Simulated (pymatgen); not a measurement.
# Replacing Co by Ni in K₂CoPbN₆O₁₂: what the powder lines tell

K₂CoPbN₆O₁₂ in the cubic space group Fm3̄; a = 10.577 Å (computed by DFT). Kinematic patterns for neutrons of 1.594 Å, with 50 % of the Co atoms replaced at random by Ni. Each pattern is scaled to its strongest line.

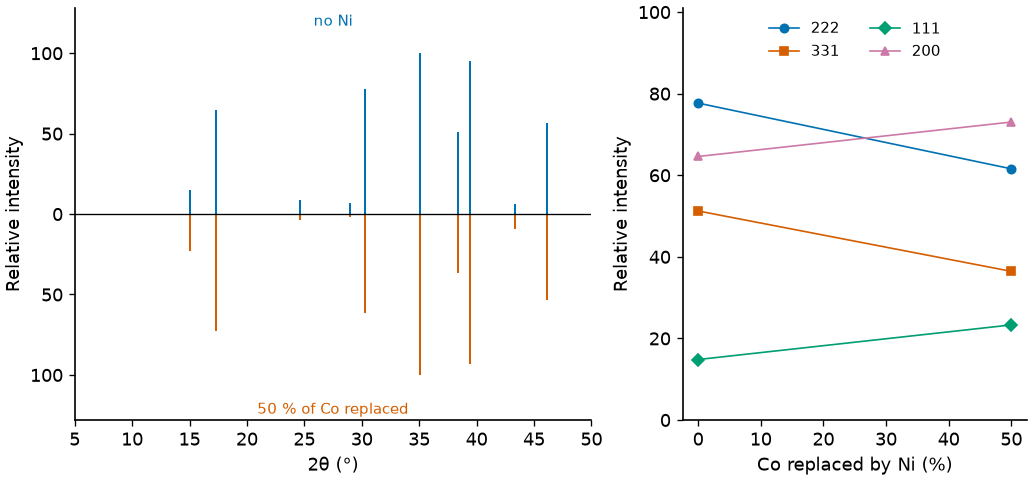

(222) at 30.26° changes most, from 78 % of the strongest line to 62 %. For neutrons Co has a scattering length of 2.5 fm and Ni one of 10.3 fm, so the site's average goes to 6.4 fm. The cell was kept fixed, so the lines stay where they are; in a real solid solution the lattice constants would change too and shift them. The structure is taken as given: this run doesn't tell whether it is the form that the compound takes at room conditions.

Wall times of the underlying runs (pymatgen, neutron powder pattern, K2CoPbN6O12): 2 runs, 1.6 s each, on 1 thread of Arm Neoverse V1, shared host.
